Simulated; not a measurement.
# KTiPb: what a guessed cell relaxes into, part 2 of 2

Where does this trial cell of KTiPb go when cell and atoms are let free?

DFT PBE, scalar-relativistic, plane waves, PAW. The steps go on from the part before.

## (4) Coarse relaxation, continued

The end of the coarse run is made exact in the group found at a tolerance of 0.06 Å and reduced to its primitive cell.

Contents of input.yaml:

```yaml
crystal:
  lattice:
    - [5.40265206, 0.0, 0.0]
    - [-2.70132603, 4.6788339317, 0.0]
    - [0.0, 0.0, 3.0958368188]
  atoms:
    - { symbol: K, position: [0.0, 0.0, 0.0] }
    - { symbol: Ti, position: [0.3333333333, 0.6666666667, 0.0] }
    - { symbol: Pb, position: [0.6666666667, 0.3333333333, 0.5] }
basis:
  ecutwfc: 420
kpoints:
  mp_grid: { grid: [6, 6, 6] }
hamiltonian:
  xc: pbe
scf:
  occupations: { method: gaussian, width: 0.1 }
  lower_state_search: "off"
output:
  forces: true
  stress: true
  eigenvalues: true
relax:
  adjacent_minimum: "off"
  f_tol: 0.04
  max_steps: 70
  cell: { stress_tol: 0.4 }
```

The run is started by

```sh
$ dft run input.yaml --threads 1 --pin off --max-ram 2048MiB --backend cpu --events-out ev --progress --plain --runs-dir out
```

Output (excerpt; [...] marks lines left out):

```text
Warning: RAYON_NUM_THREADS=1 ignored (pool sized by the plan → 1); use --threads N
[...]
Pseudopotentials: kind: paw
Pseudopotential: K, paw, valence charge 9, recommended cutoff 420 eV (normal), K.paw
Pseudopotential: Ti, paw, valence charge 12, recommended cutoff 420 eV (normal), Ti.paw
Pseudopotential: Pb, paw, valence charge 14, recommended cutoff 420 eV (normal), Pb.paw
Functional definition: PBE
[...]
Crystal: 3 atoms, lattice volume = 78.257 Å³
[...]
  cell:  # Å, volume = 79.2372 Å³
    - [5.416929550082131, 1.5851198266836773e-18, -8.108714315661787e-35]
    - [-2.7084647750410653, 4.691198600881735, -2.9679954315627636e-35]
    - [-4.64646918827116e-35, -4.64646918827116e-35, 3.118115202963355]
  atoms:
    - { symbol: K, position: [-7.106044361390194e-35, 1.8294491248481826e-35, -2.5737787947340145e-85] }
    - { symbol: Ti, position: [0.33333333333333337, 0.6666666666666667, 2.6727647100921956e-51] }
    - { symbol: Pb, position: [0.6666666666666667, 0.33333333333333337, 0.5] }
```

It took 18 s on 1 thread of Arm Neoverse V1, shared host; peak memory 0.4 GiB.

Step by step:

| step | E - E(step 1) (eV/cell) | largest force component (eV/Å) | pressure (GPa) | volume (Å³) |
| --- | --- | --- | --- | --- |
| 1 | 0.0000 | 0.0000 | 0.50 | 78.26 |
| 2 | -0.0017 | 0.0000 | 0.03 | 79.24 |
| 3 | -0.0018 | 0.0000 | 0.03 | 79.24 |

Step 1 is the start. Step 3 repeats the geometry before it on a plane-wave basis chosen anew for that cell, so its energy need not be comparable with the rows above.

|  | before | after | change |
| --- | --- | --- | --- |
| a (Å) | 5.403 | 5.417 | +0.3 % |
| b (Å) | 5.403 | 5.417 | +0.3 % |
| c (Å) | 3.096 | 3.118 | +0.7 % |
| volume (Å³/atom) | 26.09 | 26.41 | +1.3 % |
| shortest distance (Å) | 3.096 | 3.118 | +0.7 % |
| space group (0.01 Å) | P-6m2 | P-6m2 | same |

Forces and stress were held to the start's 12 operations: a distortion of lower symmetry was not tested.

## (5) Spin check on a coarse mesh

Contents of input.yaml:

```yaml
crystal:
  lattice:
    - [5.4169295501, 0.0, 0.0]
    - [-2.708464775, 4.6911986009, 0.0]
    - [0.0, 0.0, 3.118115203]
  atoms:
    - { symbol: K, position: [0.0, 0.0, 0.0] }
    - { symbol: Ti, position: [0.3333333333, 0.6666666667, 0.0], spin: 1.0 }
    - { symbol: Pb, position: [0.6666666667, 0.3333333333, 0.5] }
basis:
  ecutwfc: 420
kpoints:
  mp_grid: { grid: [6, 6, 6] }
hamiltonian:
  xc: pbe
scf:
  occupations: { method: gaussian, width: 0.1 }
  lower_state_search: "off"
output:
  forces: true
  stress: true
  eigenvalues: true
  populations: true
magnetization:
  spin_polarized: true
```

The run is started by

```sh
$ dft run input.yaml --threads 1 --pin off --max-ram 2048MiB --backend cpu --events-out ev --progress --plain --runs-dir out
```

Output (excerpt; [...] marks lines left out):

```text
[...]
SCF converged after 15 iterations
Magnetization: 1.8456 μB (18.4228 up, 16.5772 down)
Absolute magnetization: 2.1569 μB (∫|ρ↑−ρ↓|, with the PAW one-centre terms)
Spin contamination: 0.0590 ħ² per cell (⟨S²⟩ above its minimum at these occupations)
Per-site moments (μB) at R_I (Å): [(0.049760106806898186, 1.2862225212375), (1.5809685663176187, 1.2862225212375), (-0.09398446273681738, 1.2862225212375)]
[...]
       -0.110317      -0.000000      -0.000000
        0.000000      -0.110317       0.000000
       -0.000000       0.000000       3.245131
  P = ⅓ Tr σ = 1.0082 GPa (10.082 kbar)
--- Band table (eV; the first three rows and the last of 56) ---
[... band rows left out ...]
[...]
--- Löwdin populations: 3 sites ---
  site symbol       q [e]    m [muB]
     0      K      8.3237     0.0297
     1     Ti     11.5831     1.9888
     2     Pb     14.8201    -0.2466
  spilling = 0.007801 (of n_electrons = 35.000000)
```

Run time: 19 s. Hardware: 1 thread of Arm Neoverse V1, shared host; peak memory 0.41 GiB.

Site by site:

| atom | moment in the atom's sphere (μB) | Löwdin electrons |
| --- | --- | --- |
| K1 | 0.05 | 8.32 |
| Ti2 | 1.58 | 11.58 |
| Pb3 | -0.09 | 14.82 |

The Löwdin counts miss 0.27 of the 35 electrons, which the atomic orbitals do not span, so they are no charges.

The same cell is solved with trial moments on Ti. The largest site moment that stays is 1.58 μB and the cell's total 1.85 μB. The workflow keeps spin only above 0.25 μB on a site, so spin is kept from here on.

## (6) Final relaxation

The end of the coarse run is made exact in the group found at a tolerance of 0.06 Å and reduced to its primitive cell.

Contents of input.yaml:

```yaml
crystal:
  lattice:
    - [5.4169295501, 0.0, 0.0]
    - [-2.708464775, 4.6911986009, 0.0]
    - [0.0, 0.0, 3.118115203]
  atoms:
    - { symbol: K, position: [0.0, 0.0, 0.0] }
    - { symbol: Ti, position: [0.3333333333, 0.6666666667, 0.0], spin: 1.74 }
    - { symbol: Pb, position: [0.6666666667, 0.3333333333, 0.5] }
basis:
  ecutwfc: 420
kpoints:
  mp_grid: { grid: [12, 12, 14] }
hamiltonian:
  xc: pbe
scf:
  occupations: { method: gaussian, width: 0.1 }
output:
  forces: true
  stress: true
  eigenvalues: true
  populations: true
magnetization:
  spin_polarized: true
relax:
  adjacent_minimum: "off"
  f_tol: 0.01
  max_steps: 80
  cell: { stress_tol: 0.05 }
```

The run is started by

```sh
$ dft run input.yaml --threads 1 --pin off --max-ram 2048MiB --backend cpu --events-out ev --progress --plain --runs-dir out
```

Output:

```text
Warning: RAYON_NUM_THREADS=1 ignored (pool sized by the plan → 1); use --threads N
[... 10 set-up lines as earlier in the session ...]
Crystal: 3 atoms, lattice volume = 79.237 Å³
Basis set: ecut = 420 eV, 1565 PW (Γ), exchange–correlation on 80×80×48 points (8 copies of the dense FFT grid, shifted against one another)
Bands: 23, of which v1, the nominal top of the filled ones, is band 18 counted from 1 (17 counted from 0)
[... 1 set-up line as earlier in the session ...]
Space group: P-6m2 (ITA 187), of the structure as read, at distance tolerance 4.3e-5 Å
Magnetic group: BNS 187.209 (UNI 1439), of the structure as read, at distance tolerance 4.3e-5 Å
k-points: 152 of 2016 (time reversal used)
[... 7 set-up lines as earlier in the session ...]
Initial density: superposition of atomic densities (chi_scale 0.1, normalization cell, long waves kept (reshape's long-wave potential 0.00 eV rms))
Starting moments: Σ|m| = 1.74 μB on 1 of 3 sites
[... 2 set-up lines as earlier in the session ...]
SCF iter   1: F=—  HF=-15943.338254 eV  |F-HF|=—  |Δ(HF+E_count)|=         —  Δρ=3.07e-2 (↑3.07e-2 ↓2.88e-2)  dr2=7.36e0  dr2_m=2.96e-2  M=1.834 μB ∫|m|=1.964 μB  β_m=0.30  ethr=3.10e-3  ⟨swp⟩=6.5  Hψ=36473  notcnv=0
Mixer restart at iter 1: flushing history
preconditioner: auto → Kerker (q_TF=auto, 2.381 Å⁻¹)  [metal: Δε(μ)=0.003 eV  Ē_g=11.625 eV  σ=0.100 eV  W_gap=0.02  n_scr=14 (ndim 8)  ℏωp=20.9 eV  f_vac=0.000  D(μ)=4.04/eV (n_scr^D=32)]
spin=Collinear: Kerker preconditioning applied to the charge; magnetization (m = ρ↑ − ρ↓) channel mixes plain (no charge-response kernel on spin).
SCF iter   2: F=—  HF=-15942.908191 eV  |F-HF|=—  |Δ(HF+E_count)|=   4.30e-1  Δρ=2.05e-2 (↑2.05e-2 ↓1.94e-2)  dr2=3.88e0  dr2_m=1.83e-2  M=1.880 μB ∫|m|=2.015 μB  β_m=0.59  ethr=3.10e-3  ⟨swp⟩=3.7  Hψ=15702  notcnv=0  defer=205
SCF iter   3: F=—  HF=-15942.084845 eV  |F-HF|=—  |Δ(HF+E_count)|=   8.23e-1  Δρ=5.87e-3 (↑5.87e-3 ↓4.77e-3)  dr2=2.13e-1  dr2_m=1.85e-3  M=1.994 μB ∫|m|=2.164 μB  β_m=0.74  ethr=3.10e-3  ⟨swp⟩=3.3  Hψ=14780  notcnv=0  defer=205
SCF iter   4: F=—  HF=-15942.049793 eV  |F-HF|=—  |Δ(HF+E_count)|=         —  Δρ=3.90e-3 (↑3.90e-3 ↓2.08e-3)  dr2=5.26e-2  dr2_m=1.41e-3  M=1.927 μB ∫|m|=2.174 μB  β_m=0.74  ethr=6.07e-4  ⟨swp⟩=3.0  Hψ=12402  notcnv=0  defer=173
Mixer restart at iter 4: flushing history
SCF iter   5: F=—  HF=-15942.054972 eV  |F-HF|=—  |Δ(HF+E_count)|=         —  Δρ=2.06e-3 (↑2.06e-3 ↓1.24e-3)  dr2=5.80e-3  dr2_m=1.06e-3  M=1.953 μB ∫|m|=2.208 μB  β_m=0.74  ethr=1.50e-4  ⟨swp⟩=2.1  Hψ=13459  notcnv=0  defer=173
Mixer restart at iter 5: flushing history
SCF iter   6: F=—  HF=-15942.053862 eV  |F-HF|=—  |Δ(HF+E_count)|=   1.11e-3  Δρ=5.72e-4 (↑4.24e-4 ↓5.72e-4)  dr2=2.17e-3  dr2_m=4.65e-5  M=1.946 μB ∫|m|=2.207 μB  β_m=0.83  ethr=1.66e-5  ⟨swp⟩=2.0  Hψ=13626  notcnv=0  defer=173
SCF iter   7: F=—  HF=-15942.053530 eV  |F-HF|=—  |Δ(HF+E_count)|=   3.32e-4  Δρ=7.82e-4 (↑7.82e-4 ↓3.18e-4)  dr2=7.89e-4  dr2_m=1.30e-4  M=1.956 μB ∫|m|=2.220 μB  β_m=0.80  ethr=6.20e-6  ⟨swp⟩=2.0  Hψ=8012  notcnv=0  defer=173
SCF iter   8: F=—  HF=-15942.053594 eV  |F-HF|=—  |Δ(HF+E_count)|=   6.42e-5  Δρ=1.62e-4 (↑1.62e-4 ↓1.17e-4)  dr2=1.16e-4  dr2_m=3.07e-6  M=1.958 μB ∫|m|=2.224 μB  β_m=0.90  ethr=2.26e-6  ⟨swp⟩=2.1  Hψ=12180  notcnv=0  defer=173
SCF iter   9: F=—  HF=-15942.053576 eV  |F-HF|=—  |Δ(HF+E_count)|=   1.79e-5  Δρ=1.80e-4 (↑1.80e-4 ↓3.99e-5)  dr2=4.96e-5  dr2_m=5.55e-6  M=1.957 μB ∫|m|=2.224 μB  β_m=0.95  ethr=3.31e-7  ⟨swp⟩=2.2  Hψ=10021  notcnv=0  defer=173
SCF iter  10: F=—  HF=-15942.053561 eV  |F-HF|=—  |Δ(HF+E_count)|=   1.47e-5  Δρ=5.60e-5 (↑5.60e-5 ↓1.61e-5)  dr2=5.40e-6  dr2_m=4.32e-7  M=1.957 μB ∫|m|=2.225 μB  β_m=0.98  ethr=1.42e-7  ⟨swp⟩=2.0  Hψ=7935  notcnv=0  defer=173
SCF iter  11: F=—  HF=-15942.053562 eV  |F-HF|=—  |Δ(HF+E_count)|=   4.96e-7  Δρ=3.36e-6 (↑3.36e-6 ↓2.90e-6)  dr2=3.75e-8  dr2_m=1.39e-9  M=1.958 μB ∫|m|=2.226 μB  β_m=0.99  ethr=1.54e-8  ⟨swp⟩=2.0  Hψ=9323  notcnv=0  defer=173
iter 12 did not close the SCF: its close was put off until two iterations running show no level that it waits for move by more than its bar (scf_convergence_deferred on its scf_iter line)
SCF iter  12: F=-15942.053562 eV  HF=-15942.053562 eV  |F-HF|=3.24e-9  |Δ(HF+E_count)|=   1.77e-8  Δρ=1.71e-6 (↑1.71e-6 ↓8.20e-7)  dr2=6.01e-9  dr2_m=3.95e-10  M=1.958 μB ∫|m|=2.226 μB  β_m=0.99  ethr=1.07e-10  ⟨swp⟩=5.8  Hψ=28838  notcnv=0
iter 13 did not close the SCF: its close was put off until two iterations running show no level that it waits for move by more than its bar (scf_convergence_deferred on its scf_iter line)
SCF iter  13: F=-15942.053562 eV  HF=-15942.053562 eV  |F-HF|=4.37e-11  |Δ(HF+E_count)|=  4.60e-10  Δρ=2.34e-7 (↑2.29e-7 ↓2.34e-7)  dr2=3.14e-10  dr2_m=3.53e-12  M=1.958 μB ∫|m|=2.226 μB  β_m=1.00  ethr=1.72e-11  ⟨swp⟩=1.4  Hψ=17291  notcnv=0
SCF iter  14: F=-15942.053562 eV  HF=-15942.053562 eV  |F-HF|=3.64e-12  |Δ(HF+E_count)|=  2.55e-11  Δρ=1.09e-7 (↑1.09e-7 ↓7.40e-8)  dr2=2.46e-11  dr2_m=2.09e-12  M=1.958 μB ∫|m|=2.226 μB  ethr=1.00e-12  ⟨swp⟩=1.0  Hψ=19042  notcnv=0
SCF 1 converged in 14 iterations: F = -15942.053562 eV  dr2 = 2.46e-11
relax step   1: F+E_penalty+E_count = -15942.05356183 eV  Δ(F+E_penalty+E_count) = +0.000e0 eV  max|allowed force component| = 1.311e-17 eV/Å  Δτ_max = 0.0000 Å  P = +1.007 GPa  Ω = 79.237 Å³  (14 SCF iters, dr2 threshold 1.00e-7 eV, accepted)
[... 16 lines left out ...]
relax step   2: F+E_penalty+E_count = -15942.06970740 eV  Δ(F+E_penalty+E_count) = -1.615e-2 eV  max|allowed force component| = 5.628e-17 eV/Å  Δτ_max = 0.0000 Å  P = +0.057 GPa  Ω = 81.234 Å³  energy of the carried Pulay correction = -1.647e-4 eV  (8 SCF iters, dr2 threshold 3.00e-7 eV, accepted)
[... 13 lines left out ...]
relax step   3: F+E_penalty+E_count = -15942.07070978 eV  Δ(F+E_penalty+E_count) = -1.002e-3 eV  max|allowed force component| = 2.390e-17 eV/Å  Δτ_max = 0.0000 Å  P = -0.051 GPa  Ω = 81.410 Å³  energy of the carried Pulay correction = -1.762e-4 eV  (7 SCF iters, dr2 threshold 3.00e-7 eV, accepted)
[... 11 lines left out ...]
relax step   4: F+E_penalty+E_count = -15942.07074228 eV  Δ(F+E_penalty+E_count) = -3.250e-5 eV  max|allowed force component| = 3.469e-17 eV/Å  Δτ_max = 0.0000 Å  P = -0.017 GPa  Ω = 81.308 Å³  energy of the carried Pulay correction = -1.674e-4 eV  (7 SCF iters, dr2 threshold 8.86e-9 eV, accepted)
[... 12 lines left out ...]
relax step   5: F+E_penalty+E_count = -15942.07091340 eV  Δ(F+E_penalty+E_count) = -1.711e-4 eV  max|allowed force component| = 3.932e-17 eV/Å  Δτ_max = 0.0000 Å  P = -0.016 GPa  Ω = 81.308 Å³  stress off target by 1.81e-2 GPa  SCF on the basis re-selected at this cell (its energy is not comparable with the rows above)  (8 SCF iters)
basis re-selected at this cell: Δ(F+E_penalty+E_count) = -1.711e-4 eV, ΔP = +0.000 GPa vs the last step (what re-selecting the basis moved, of the pressure what is left beyond the Pulay correction that the steps carried, after the strain that the cell walked since its last selection, with what the two solves' SCF thresholds leave and, on support functions, any second-order correction that the steps lacked; it is no measure of the basis error at this ecutwfc). This SCF's stress stands 1.81e-2 GPa from its target on what of the cell is left free (relax.cell.stress_tol is 5.00e-2 GPa) and its largest allowed force component is 3.93e-17 eV/Å (relax.f_tol is 1.00e-2 eV/Å): within both
SCF converged after 8 iterations
Magnetization: 1.9550 μB (18.4775 up, 16.5225 down)
Absolute magnetization: 2.2735 μB (∫|ρ↑−ρ↓|, with the PAW one-centre terms)
Spin contamination: 0.0665 ħ² per cell (⟨S²⟩ above its minimum at these occupations)
Per-site moments (μB) at R_I (Å): [(0.050069401803878956, 1.2876690836016984), (1.6665656180717558, 1.2876690836016984), (-0.1015935697386318, 1.3247897877159676)]
Free energy (F): -15942.070913 eV
Harris-Foulkes:  -15942.070913 eV  (|F-HF|=9.09e-12)
Internal energy: -15942.049751 eV  (E = F + TS)
E sigma→0 (E₀):  -15942.060332 eV
Entropy (-TS):   -0.021162 eV (-7.054 meV/atom)
Fermi energy:    9.274629 eV
--- Per-component energies (eV) ---
  E_band       = -330.626989
  E_kinetic    = 816.734689
  E_local      = -2590.310204  (includes V_loc(G=0)·N_el)
  E_nonlocal   = 375.546580
  E_hartree    = 1013.560209
  E_xc         = -451.144467
  E_vxc        = -416.646105  (∫ρ·V_xc dr)
  E_paw        = -12240.399128  (= ΣΔE_a)
  E_vpaw       = -543.072605  (= ΣTr[D̂ρ^β])
  E_aug_tail   = 0.000181  (compensation charges beyond the density's cutoff)
  E_ewald      = -2866.037611
  E_smearing   = -0.021162  (= −TS)
  E_closure    = -0.000000  (closes the sum)
  Σ components = -15942.070913   (vs F -15942.070913, Δ=0.00e0)
--- Forces (eV/Å), atoms counted from 1 ---
  atom   1  K     -0.00000000    -0.00000000     0.00000000
  atom   2  Ti     0.00000000    -0.00000000    -0.00000000
  atom   3  Pb    -0.00000000     0.00000000     0.00000000
  max |Σ_I F_I| component: 5.55e-17 eV/Å
--- Stress (GPa, compression-positive) ---
       -0.018111      -0.000000       0.000000
        0.000000      -0.018111      -0.000000
        0.000000      -0.000000      -0.013161
  P = ⅓ Tr σ = -0.0165 GPa (-0.165 kbar)
--- Band table (eV; the first three rows and the last of 304) ---
  k-point 0 ↑: bands = ["-48.4046", "-24.7384", "-24.7384", "-24.5552", "-21.9086", "-7.5742", "-7.2487", "-7.2487", "-7.1704", "-7.1704", "-5.4890", "-5.4890", "-4.9678", "-0.2422", "7.4162", "7.4162", "7.4537", "9.3050", "9.7750", "9.7750", "10.3613", "10.3613", "12.6340"]
  k-point 1 ↑: bands = ["-48.4040", "-24.7377", "-24.7377", "-24.5618", "-21.9025", "-7.5481", "-7.2467", "-7.2467", "-7.1814", "-7.1814", "-5.4819", "-5.4819", "-5.0218", "-0.1642", "7.4774", "7.4774", "7.5591", "9.3032", "9.6992", "9.6992", "10.4052", "10.4052", "12.7071"]
  k-point 2 ↑: bands = ["-48.4024", "-24.7359", "-24.7359", "-24.5804", "-21.8855", "-7.4749", "-7.2416", "-7.2416", "-7.2113", "-7.2113", "-5.4622", "-5.4622", "-5.1694", "0.0682", "7.6536", "7.6536", "7.8683", "9.2637", "9.5201", "9.5201", "10.5058", "10.5058", "12.5998"]
  k-point 151 ↓: bands = ["-46.9503", "-23.3622", "-23.2185", "-23.2144", "-21.7470", "-7.4183", "-7.3975", "-7.2409", "-7.2270", "-7.0649", "-5.9153", "-5.3213", "-5.2958", "2.4316", "6.5886", "8.2784", "8.3831", "10.0443", "10.6400", "10.8667", "11.2528", "12.4402", "12.4882"]
--- Relaxed structure (4 steps of the walk, 4 accepted, 1 SCFs on fresh bases) ---
  F+E_penalty+E_count = -15942.07091340 eV   max|allowed force component| = 3.932e-17 eV/Å   (the final SCF, on the basis selected at the relaxed cell)
  cell:  # Å, volume = 81.3084 Å³
    - [5.4068079421425415, -2.881357222205346e-11, -2.8182000588916256e-18]
    - [-2.7034039710463174, 4.68243303129331, 1.4091000294328066e-18]
    - [-1.6222238756198402e-18, 2.446776514880841e-34, 3.211611606584164]
  atoms:
    - { symbol: K, position: [2.293123218591543e-34, 1.4654037326644931e-34, -1.3940206199539735e-35] }
    - { symbol: Ti, position: [0.3333333333333333, 0.6666666666666666, 9.659631364834386e-35] }
    - { symbol: Pb, position: [0.6666666666666666, 0.33333333333333337, 0.5000000000000001] }
--- Löwdin populations: 3 sites ---
  site symbol       q [e]    m [muB]
     0      K      8.3329     0.0314
     1     Ti     11.5705     2.1077
     2     Pb     14.8342    -0.2579
  spilling = 0.007497 (of n_electrons = 35.000000)
```

Run time: 6.9 min. Hardware: 1 thread of Arm Neoverse V1, shared host; peak memory 0.79 GiB.

Step by step:

| step | E - E(step 1) (eV/cell) | largest force component (eV/Å) | pressure (GPa) | volume (Å³) |
| --- | --- | --- | --- | --- |
| 1 | 0.0000 | 0.0000 | 1.01 | 79.24 |
| 2 | -0.0161 | 0.0000 | 0.06 | 81.23 |
| 3 | -0.0171 | 0.0000 | -0.05 | 81.41 |
| 4 | -0.0172 | 0.0000 | -0.02 | 81.31 |
| 5 | -0.0174 | 0.0000 | -0.02 | 81.31 |

Step 1 is the start. Step 5 repeats the geometry before it on a plane-wave basis chosen anew for that cell, so its energy need not be comparable with the rows above.

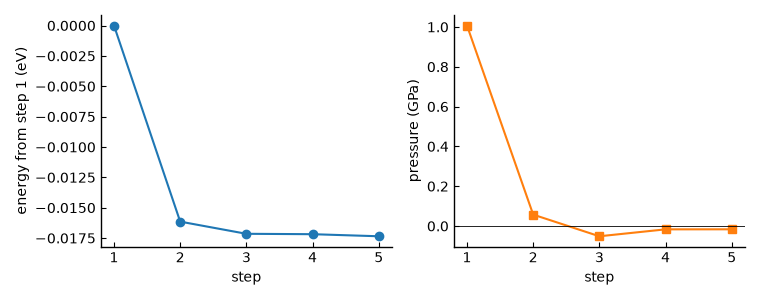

Energy and pressure along the relaxation.

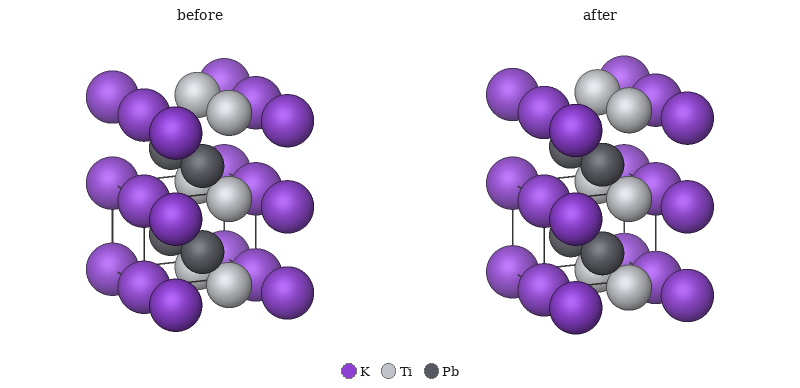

Before and after, at one scale.

|  | before | after | change |
| --- | --- | --- | --- |
| a (Å) | 5.417 | 5.407 | -0.2 % |
| b (Å) | 5.417 | 5.407 | -0.2 % |
| c (Å) | 3.118 | 3.212 | +3.0 % |
| volume (Å³/atom) | 26.41 | 27.10 | +2.6 % |
| shortest distance (Å) | 3.118 | 3.122 | +0.1 % |
| space group (0.01 Å) | P-6m2 | P-6m2 | same |

Forces and stress were held to the start's 12 operations: a distortion of lower symmetry was not tested.

By site:

| atom | moment in the atom's sphere (μB) | Löwdin electrons |
| --- | --- | --- |
| K1 | 0.05 | 8.33 |
| Ti2 | 1.67 | 11.57 |
| Pb3 | -0.10 | 14.83 |

The Löwdin counts miss 0.26 of the 35 electrons, which the atomic orbitals do not span, so they are no charges.

## (7) Summary of results

This closing draws on all 2 parts. Changes of volume or cell count from the first structure of part 1.

```
                              quantity                                                                       value
symmetry at the end (tolerance 0.05 Å)                                                 space group P-6m2 (No. 187)
                     conventional cell  a = 5.407 Å, b = 5.407 Å, c = 3.212 Å, α = 90.00°, β = 90.00°, γ = 120.00°
                                volume                                                               27.10 Å³/atom
              energy over the elements                                                               +0.60 eV/atom
                       gap on the mesh                                                                none (metal)
                          total moment                                                                1.96 μB/cell
```

What this shows: The space group P-6m2 (No. 187) is kept, and the volume per atom grows by 19.2 % from the first guess. With a positive formation energy it can't be a ground state. No finished test with a distortion of lower symmetry is shown, so the end may be a saddle point. Spin-orbit coupling is left out for Pb. Other magnetic orders were not searched.
